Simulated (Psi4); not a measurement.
# CH3Cl (chloromethane) at PBE/def2-TZVPP

What is the energy change on altering one bond length of CH3Cl (chloromethane) at PBE/def2-TZVPP? 

Program for the calculation: Psi4 1.11.

1 further run of the same task is left out (it didn't finish).

**The experiment to reproduce.**

NIST CCCBDB quotes, for the gas: dipole moment 1.87 D.

The runs below are set against these values where they give the same quantity.

### Step 1. The structure to begin with

CH3Cl has 5 atoms, charge 0, and is taken as a singlet. SMILES: `CCl`. The shape is that of a PBE0-D4/def2-TZVP optimisation.

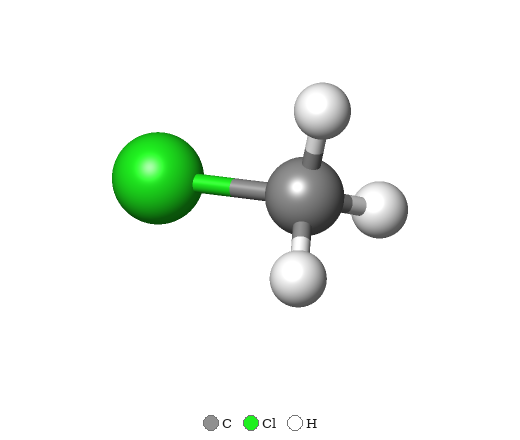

Viewed from a chosen angle; carbon grey, chlorine green, hydrogen white.

### Step 2. The energy at PBE/def2-TZVPP

Input file ch3cl.inp:

```
memory 1.6 GB

molecule mol {
  C     -0.22846789     0.01889726     0.09694295
  Cl     2.77676357    -0.54953236    -1.27084082
  H     -0.53819400    -1.35191007     1.59625166
  H     -1.66295899    -0.18349241    -1.36079178
  H     -0.25284536     1.92695373     0.86001436
  units bohr
  symmetry c1
  no_reorient
  no_com
}

set basis def2-TZVPP
set puream true
set e_convergence 1e-09
set d_convergence 1e-08
set scf_type pk
set dft_radial_points 99
set dft_spherical_points 590

result, w = energy("pbe", return_wfn=True)
oeprop(w, "MAYER_INDICES", "QUADRUPOLE", "DIPOLE", title="PBE")
```

Launch:

```
$ psi4 ch3cl.inp ch3cl.out -n 1
```

ch3cl.out:

```text
[...]
  Running in c1 symmetry.
[...]
  Nuclear repulsion =   51.538287124093046
[...]
  Multiplicity = 1
[...]
  Nalpha       = 13
  Nbeta        = 13
[...]
    Number of basis functions: 115
[...]
   @RKS iter   1:  -499.61965663808076   -3.94163e-02   6.66445e-03 DIIS/ADIIS
[...]
   @RKS iter  10:  -499.89082068889678   -3.09797e-11   4.15512e-09 DIIS
[...]
    Orbital Energies [Eh]
    ---------------------
    Doubly Occupied:
       1A   -100.647866     2A     -9.935000     3A     -9.161947
       4A     -6.985830     5A     -6.974731     6A     -6.974731
       7A     -0.779158     8A     -0.611871     9A     -0.403323
      10A     -0.403301    11A     -0.377317    12A     -0.256673
      13A     -0.256668
[...]
  @RKS Final Energy:  -499.89082068889678
   => Energetics <=
    Nuclear Repulsion Energy =             51.5382871240930456
    One-Electron Energy =                -790.8503693556240250
    Two-Electron Energy =                 273.9601536096250811
    DFT Exchange-Correlation Energy =     -34.5388920669908757
    Empirical Dispersion Energy =           0.0000000000000000
    VV10 Nonlocal Energy =                  0.0000000000000000
    Total Energy =                       -499.8908206888967811
[...]
 Multipole Moments:
 ------------------------------------------------------------------------------------
     Multipole            Electronic (a.u.)      Nuclear  (a.u.)        Total (a.u.)
 ------------------------------------------------------------------------------------
 L = 1.  Multiply by 2.5417464519 to convert [e a0] to [Debye]
 Dipole X            :        -44.0220081           43.3801750           -0.6418331
 Dipole Y            :          8.9585327           -8.8371153            0.1214174
 Dipole Z            :         20.2192751          -19.9271620            0.2921131
 Magnitude           :                                                    0.7155571
 L = 2.  Multiply by 1.3450342976 to convert [e a0^2] to [Debye ang]
 Quadrupole XX       :       -150.4116888          134.5092723          -15.9024164
 Quadrupole XY       :         25.6520869          -25.4210600            0.2310269
[...]
```

Wall time 22 s (1 thread of Intel Xeon Platinum 8259CL at 2.50GHz (Skylake/Cascade Lake), shared host); peak memory 0.68 GiB.

### Step 3. The distorted shape, same level

Input file calc.py:

```python
import psi4

psi4.set_memory(1600000000)
psi4.set_num_threads(1)
psi4.set_output_file('psi4.out', False)

molecule = psi4.geometry("""
0 1
C
Cl 1 1.77297
H 1 1.6312 2 108.65496
H 1 1.087548 3 110.28018 2 118.98596
H 1 1.087527 4 110.27437 3 -122.03634
symmetry c1
no_reorient
no_com
""")

psi4.set_options({
    'puream': True,
    'e_convergence': 1e-09,
    'd_convergence': 1e-08,
    'scf_type': 'pk',
    'dft_radial_points': 99,
    'dft_spherical_points': 590,
})

e_tot, wfn = psi4.energy('pbe/def2-TZVPP', molecule=molecule, return_wfn=True)
psi4.oeprop(wfn, 'MAYER_INDICES', 'WIBERG_LOWDIN_INDICES', 'LOWDIN_CHARGES', title='PBE')
print('E =', round(e_tot, 9))
for k, v in sorted(psi4.core.scalar_variables().items()):
    print(f'{k:45s} {v:18.10f}')
```

Launch:

```
$ python calc.py
```

psi4.out:

```text
[...]
  Running in c1 symmetry.
[...]
  Nuclear repulsion =   49.878086986264833
[...]
  Multiplicity = 1
[...]
  Nalpha       = 13
  Nbeta        = 13
[...]
    Number of basis functions: 115
[...]
   @RKS iter   1:  -499.53253799409396   -6.41035e-02   6.59353e-03 ADIIS/DIIS
[...]
   @RKS iter  12:  -499.82105822553780   -5.40012e-12   3.46283e-09 DIIS
[...]
    Orbital Energies [Eh]
    ---------------------
    Doubly Occupied:
       1A   -100.658288     2A     -9.973112     3A     -9.171898
       4A     -6.995738     5A     -6.985080     6A     -6.984490
       7A     -0.782636     8A     -0.598414     9A     -0.408449
      10A     -0.386850    11A     -0.344972    12A     -0.263439
      13A     -0.252575
[...]
  @RKS Final Energy:  -499.82105822553780
   => Energetics <=
    Nuclear Repulsion Energy =             49.8780869862648331
    One-Electron Energy =                -787.4078847107668935
    Two-Electron Energy =                 272.1134120704078896
    DFT Exchange-Correlation Energy =     -34.4046725714436334
    Empirical Dispersion Energy =           0.0000000000000000
    VV10 Nonlocal Energy =                  0.0000000000000000
    Total Energy =                       -499.8210582255377972
[...]
 Multipole Moments:
 ------------------------------------------------------------------------------------
     Multipole            Electronic (a.u.)      Nuclear  (a.u.)        Total (a.u.)
 ------------------------------------------------------------------------------------
 L = 1.  Multiply by 2.5417464519 to convert [e a0] to [Debye]
 Dipole X            :         -0.0000022            0.0000051            0.0000030
 Dipole Y            :         -0.6216156            0.4630519           -0.1585637
 Dipole Z            :          4.5264936           -5.0702216           -0.5437281
 Magnitude           :                                                    0.5663768
[...]
```

The script printed:

```text
E = -499.821058226
CURRENT ENERGY                                   -499.8210582255
CURRENT REFERENCE ENERGY                         -499.8210582255
DD SOLVATION ENERGY                                 0.0000000000
DFT FUNCTIONAL TOTAL ENERGY                      -499.8210582255
DFT TOTAL ENERGY                                 -499.8210582255
DFT VV10 ENERGY                                     0.0000000000
DFT XC ENERGY                                     -34.4046725714
GRID ELECTRONS ALPHA                               12.9999999917
GRID ELECTRONS BETA                                12.9999999917
GRID ELECTRONS TOTAL                               25.9999999833
NUCLEAR REPULSION ENERGY                           49.8780869863
ONE-ELECTRON ENERGY                              -787.4078847108
PCM POLARIZATION ENERGY                             0.0000000000
PE ENERGY                                           0.0000000000
SCF ITERATION ENERGY                             -499.8210582255
SCF ITERATIONS                                     12.0000000000
SCF TOTAL ENERGY                                 -499.8210582255
TWO-ELECTRON ENERGY                               272.1134120704
XC GRID RADIAL POINTS                              99.0000000000
XC GRID SPHERICAL POINTS                          590.0000000000
XC GRID TOTAL POINTS                           278523.0000000000
```

Run time: 24 s. Hardware: 1 thread of Intel Xeon Platinum 8259CL at 2.50GHz (Skylake/Cascade Lake), shared host; peak memory 0.68 GiB.

### Step 4. Summary of results

At PBE/def2-TZVPP:

| quantity | value |
| --- | --- |
| first shape: total energy | -499.89082 Eh |
| first shape: dipole moment | 1.82 D |
| first shape: HOMO energy | -6.98 eV |
| first shape: LUMO energy | -0.24 eV |
| first shape: HOMO–LUMO gap | 6.75 eV |
| distorted shape: total energy | -499.82106 Eh |
| distorted shape: dipole moment | 1.44 D |
| distorted shape: HOMO energy | -6.87 eV |
| distorted shape: LUMO energy | -1.77 eV |
| distorted shape: HOMO–LUMO gap | 5.11 eV |
| energy change with the C1–H3 bond stretched from 1.087 to 1.631 Å | 1.898 eV |

With the C1–H3 bond stretched from 1.087 to 1.631 Å the energy rises by 1.90 eV (183 kJ/mol). The first shape isn't relaxed at this level, so the change isn't measured from a minimum. The measured dipole moment is 1.87 D (NIST CCCBDB); the computed value is 0.05 D (2.7 %) too low.
